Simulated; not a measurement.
## Single-point calculation of LiHF$_{2}$

System: LiHF$_{2}$ (R-3m, 4 atoms in the cell).
Method: DFT, r2SCAN, PAW with the program's default frozen-core files, scalar-relativistic; levels and slopes about the band extrema at the converged density, no spin polarisation.

The structure derives from a Materials Project entry. Figures and captions count atoms from 1; the log counts them from 0 in places.

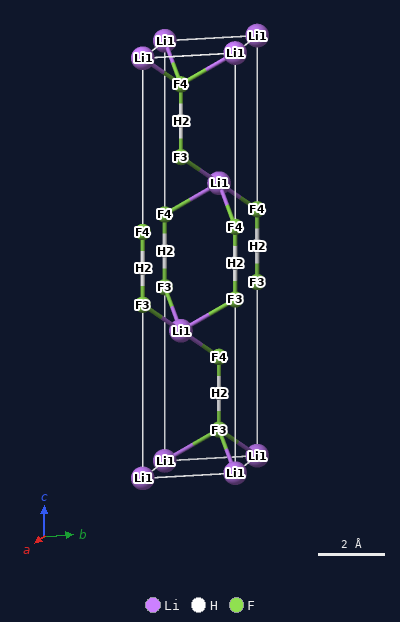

The input geometry (ball-and-stick view of the cell 3 times as large as that of the calculation, set on its symmetry axes, seen slightly off an axis; atoms are numbered from 1 in the order of the input). An atom can appear more than once, as a periodic image. Near neighbours in the periodic cell (some may lie outside the picture): Li has 6 F at 2.01 Å; H has 2 F at 1.13 Å; F has 1 H at 1.13 Å and 3 Li at 2.01 Å.

Input file:
```yaml
crystal:
  lattice:
    - [1.47953627336, 0.8542106657, 4.36868087879]
    - [-1.47953627336, 0.8542106657, 4.36868087879]
    - [0.0, -1.7084213314, 4.36868087879]
  atoms:
    - { symbol: Li, position: [0.0, 0.0, 0.0] }
    - { symbol: H, position: [0.5, 0.5, 0.5] }
    - { symbol: F, position: [0.413440226462, 0.413440226462, 0.413440226462] }
    - { symbol: F, position: [0.586559773538, 0.586559773538, 0.586559773538] }
kpoints:
  mp_grid: { grid: [10, 10, 10] }
scf:
  occupations: { method: fixed }
hamiltonian:
  xc: r2scan
  pseudopotentials: { kind: paw }
output:
  eigenstates:
    kpoints:
      - [0.0, 0.0, 0.0]
      - [0.001177378, -0.001177378, 0.0]
      - [0.002354755, -0.002354755, 0.0]
      - [0.00470951, -0.00470951, 0.0]
      - [0.000679759, 0.000679759, -0.001359518]
      - [0.001359518, 0.001359518, -0.002719037]
      - [0.002719037, 0.002719037, -0.005438074]
      - [0.003476486, 0.003476486, 0.003476486]
      - [0.006952972, 0.006952972, 0.006952972]
      - [0.013905943, 0.013905943, 0.013905943]
      - [0.001313194, -0.000351869, -0.000961325]
      - [0.002626388, -0.000703739, -0.001922649]
      - [0.005252776, -0.001407477, -0.003845299]
      - [0.003290778, 0.001625715, 0.002458247]
      - [0.006581557, 0.00325143, 0.004916493]
      - [0.013163113, 0.00650286, 0.009832987]
      - [0.002938909, 0.002938909, 0.001496922]
      - [0.005877818, 0.005877818, 0.002993844]
      - [0.011755636, 0.011755636, 0.005987688]
      - [0.003079368, 0.00171985, 0.001222232]
      - [0.006158737, 0.0034397, 0.002444463]
      - [0.012317474, 0.0068794, 0.004888927]
      - [0.410456699, 0.459259084, 0.459259093]
      - [0.411634077, 0.458081707, 0.459259093]
      - [0.412811454, 0.456904329, 0.459259093]
      - [0.415166209, 0.454549574, 0.459259093]
      - [0.409279322, 0.460436462, 0.459259093]
      - [0.408101944, 0.461613839, 0.459259093]
      - [0.405747189, 0.463968595, 0.459259093]
      - [0.411136458, 0.459938844, 0.457899574]
      - [0.411816218, 0.460618603, 0.456540056]
      - [0.413175736, 0.461978121, 0.453821019]
      - [0.40977694, 0.458579325, 0.460618611]
      - [0.409097181, 0.457899566, 0.46197813]
      - [0.407737662, 0.456540047, 0.464697167]
      - [0.413933185, 0.46273557, 0.462735579]
      - [0.417409671, 0.466212056, 0.466212064]
      - [0.424362642, 0.473165027, 0.473165036]
      - [0.406980213, 0.455782599, 0.455782607]
      - [0.403503728, 0.452306113, 0.452306121]
      - [0.396550756, 0.445353141, 0.44535315]
      - [0.411769893, 0.458907215, 0.458297768]
      - [0.413083087, 0.458555346, 0.457336443]
      - [0.415709475, 0.457851607, 0.455413794]
      - [0.409143505, 0.459610954, 0.460220418]
      - [0.407830311, 0.459962823, 0.461181742]
      - [0.405203923, 0.460666561, 0.463104392]
      - [0.410808568, 0.45794589, 0.460220418]
      - [0.411160438, 0.456632696, 0.461181742]
      - [0.411864176, 0.454006308, 0.463104392]
      - [0.41010483, 0.460572278, 0.458297768]
      - [0.409752961, 0.461885472, 0.457336443]
      - [0.409049222, 0.46451186, 0.455413794]
      - [0.413747478, 0.460884799, 0.461717339]
      - [0.417038256, 0.462510514, 0.464175586]
      - [0.423619813, 0.465761944, 0.469092079]
      - [0.407165921, 0.457633369, 0.456800846]
      - [0.403875143, 0.456007654, 0.454342599]
      - [0.397293586, 0.452756224, 0.449426106]
      - [0.413395608, 0.462197993, 0.460756015]
      - [0.416334517, 0.465136902, 0.462252937]
      - [0.422212335, 0.471014721, 0.46524678]
      - [0.40751779, 0.456320175, 0.457762171]
      - [0.404578881, 0.453381266, 0.456265249]
      - [0.398701063, 0.447503448, 0.453271405]
      - [-0.5, -0.5, -0.5]
      - [-0.498822622, -0.501177378, -0.5]
      - [-0.497645245, -0.502354755, -0.5]
      - [-0.49529049, -0.50470951, -0.5]
      - [-0.499320241, -0.499320241, -0.501359518]
      - [-0.498640482, -0.498640482, -0.502719037]
      - [-0.497280963, -0.497280963, -0.505438074]
      - [-0.496523514, -0.496523514, -0.496523514]
      - [-0.493047028, -0.493047028, -0.493047028]
      - [-0.486094057, -0.486094057, -0.486094057]
      - [-0.498686806, -0.500351869, -0.500961325]
      - [-0.497373612, -0.500703739, -0.501922649]
      - [-0.494747224, -0.501407477, -0.503845299]
      - [-0.496709222, -0.498374285, -0.497541753]
      - [-0.493418443, -0.49674857, -0.495083507]
      - [-0.486836887, -0.49349714, -0.490167013]
      - [-0.497061091, -0.497061091, -0.498503078]
      - [-0.494122182, -0.494122182, -0.497006156]
      - [-0.488244364, -0.488244364, -0.494012312]
      - [-0.496920632, -0.49828015, -0.498777768]
      - [-0.493841263, -0.4965603, -0.497555537]
      - [-0.487682526, -0.4931206, -0.495111073]
    de_dk: true
    e_range: [-3, 12.15994627443]
checkpoint:
  read: ck
```

Run on 1 thread of Intel Xeon (Granite Rapids), 16 GiB of memory available, shared host.

Launch command:
```bash
dft run input.yaml --threads 1 --pin off --max-ram 3072MiB --backend cpu --events-out ev --progress --plain --runs-dir out
```

Log:
```
basis.fft_grid_basis auto: the FFT boxes are laid along the combinations [[1, 0, -1], [0, 1, -1], [0, 0, 1]] of the cell's own vectors, 2.959, 2.959 and 4.691 Å long. The dense box has 24×24×36 points. Along the cell's own vectors, as sized, it would have 36×36×36, 2.25 times as many. Of the 12 symmetry operations that the crystal satisfies within crystal.symmetry.tolerance (time reversal apart; of a slab, those that keep its plane) the dense box along the cell's own vectors carries 12, and the one as laid loses 8 of those. basis.fft_grid_basis: typed keeps the cell's own vectors: state it where this run's energies or levels are differenced outside the engine with another run's, or held beside a run that keeps those vectors.
Engine: dft, x86_64-unknown-linux-gnu
Pseudopotentials: kind: paw
Pseudopotential: Li, paw, valence charge 3, recommended cutoff 500 eV (meta_gga), Li.paw
Pseudopotential: H, paw, valence charge 1, recommended cutoff 500 eV (meta_gga), H.paw
Pseudopotential: F, paw, valence charge 7, recommended cutoff 500 eV (meta_gga), F.paw
Functional definition: r2SCAN
  parameter k0 = 0.174
  parameter k1 = 0.065
  parameter a1 = 4.9479
  exchange = r2scan_x(k0 = k0, k1 = k1, a1 = a1)
  correlation = r2scan_c
Crystal: 4 atoms, lattice volume = 33.128 Å³
Basis set: ecut = 500 eV, 861 PW (Γ), FFT grids on a1−a3, a2−a3, a3, exchange–correlation on 96×96×144 points (64 copies of the dense FFT grid, shifted against one another)
Bands: 13, of which v1, the nominal top of the filled ones, is band 9 counted from 1 (8 counted from 0)
Symmetry: 12 space group operations
Space group: R-3m (ITA 166), of the structure as read, at distance tolerance 3.2e-5 Å
k-points: 116 of 1000
Non-local potential: Li, projectors of the file, l = 0: 3, l = 1: 2, l = 2: 1
Non-local potential: H, projectors of the file, l = 0: 2, l = 1: 1
Non-local potential: F, projectors of the file, l = 0: 2, l = 1: 2, l = 2: 1
PAW form: soft (Blöchl's): semilocal exchange-correlation on the pseudo side does not see the compensation charge
PAW frozen core: F, regenerated for the run's functional (the file was generated under x = pbe(κ = 0.804, μ = 0.2195149727645171), c = pbe(β = 0.06672455060314922))
PAW one-centre angular grid: Li, 302 points (default); XC on 327 of its mesh's 2665 points in the sphere
PAW one-centre angular grid: H, 302 points (default); XC on 160 Gauss nodes
PAW one-centre angular grid: F, 302 points (default); XC on 160 Gauss nodes
Initial density: read from a saved state, or passed on in memory by an earlier SCF of this step, an earlier step, the calling program or the single point that the run made first
Stability of the state it starts from, as read at its close in the unpolarized treatment: not read negative (Ritz values of 1 − χ₀K, real part plus size of imaginary part, from 0.80 to 1.0, by its mixing steps under the symmetry group of the SCF that read it)
Initial wavefunctions: pseudopotential atomic-orbital guess
Functional: x = r2scan, c = r2scan; τ floored in thin density (d = 2e-4 eV/Å³)
iter 1 solved again at ethr=3.89e-10 eV; its pass at ethr=3.10e-3 eV (dr2=7.00e-8 eV) is discarded
SCF iter   1: F=—  HF=-1844.626471 eV  |F-HF|=—  |Δ(HF+E_count)|=         —  Δρ=4.41e-8  dr2=3.49e-13  dr2_τ=1.74e-13  ethr=3.89e-10  ⟨swp⟩=3.0  Hψ=12218  notcnv=0  defer=227
preconditioner: auto → none  [insulator: Δε(μ)=9.160 eV  Ē_g=22.448 eV  n_scr=2 (ndim 8)  ℏωp=25.8 eV  f_vac=0.097  ε∞_Penn≈2.3]
SCF iter   2: F=-1844.626471 eV  HF=-1844.626471 eV  |F-HF|=2.27e-13  |Δ(HF+E_count)|=  1.74e-10  Δρ=3.89e-8  dr2=1.74e-13  dr2_τ=1.71e-13  ethr=1.00e-12  ⟨swp⟩=6.4  Hψ=6116  notcnv=0
SCF 1 converged in 2 iterations: F = -1844.626471 eV  dr2 = 1.74e-13
  greatest PAW one-centre occupation: 0.999 electrons in one spin orbital (limit 2), on the Li atom at site 0 (counted from 0), in its partial waves of l = 0
NSCF: frozen V_eff on 87 k-points
SCF converged after 2 iterations
Free energy (F): -1844.626471 eV
Harris-Foulkes:  -1844.626471 eV  (|F-HF|=2.27e-13)
Internal energy: -1844.626471 eV  (E = F + TS)
E sigma→0 (E₀):  -1844.626471 eV
Fermi energy:    -1.566629 eV
--- Per-component energies (eV) ---
  E_band       = -216.877763
  E_kinetic    = 453.315059
  E_local      = -1367.178175  (includes V_loc(G=0)·N_el)
  E_nonlocal   = 114.095473
  E_hartree    = 490.739727
  E_xc         = -178.627191
  E_vxc        = -261.893598  (∫ρ·V_xc dr)
  E_paw        = -428.876685  (= ΣΔE_a)
  E_vpaw       = -156.009446  (= ΣTr[D̂ρ^β])
  E_aug_tail   = 0.001661  (compensation charges beyond the density's cutoff)
  E_vtau       = 19.311798  (kinetic-family band-sum trace: ∫τ·v_τ [+ j·A + Jᵃ·Aᵃ] dr)
  E_ewald      = -928.033557
  E_core_change = -0.062783  (= ΣΔE_core)
  E_smearing   = -0.000000  (= −TS)
  E_closure    = 0.000000  (closes the sum)
  Σ components = -1844.626471   (vs F -1844.626471, Δ=0.00e0)
--- Band table (eV; the first three rows and the last of 116) ---
  k-point 0: bands = ["-43.0632", "-23.7820", "-22.3104", "-7.3587", "-1.9849", "-1.9849", "-1.7751", "-1.7751", "-1.7368", "7.5933", "12.6760", "16.7326", "18.2370"]
  k-point 1: bands = ["-43.0606", "-23.7543", "-22.2982", "-7.3112", "-2.2413", "-2.0204", "-1.9320", "-1.8118", "-1.7079", "7.9052", "12.9980", "16.6054", "18.1058"]
  k-point 2: bands = ["-43.0539", "-23.6801", "-22.2666", "-7.1859", "-2.8132", "-2.2437", "-2.1083", "-1.9108", "-1.7689", "8.7055", "13.8376", "16.1373", "17.8528"]
  k-point 115: bands = ["-43.0630", "-23.5397", "-22.6372", "-6.2700", "-3.2498", "-2.1800", "-2.1800", "-1.5666", "-1.5666", "8.5655", "11.8978", "15.7430", "19.6392"]
```

Key numbers:

- outcome: converged
- space group (tolerance 0.01 Å): R-3m (166)
- electrons treated: 18
- free energy: −1844.6265 eV
- Fermi energy: −1.567 eV
- gap on the k-point mesh: 9.16 eV
- wall time: 3.1 s
- peak memory: 0.42 GiB
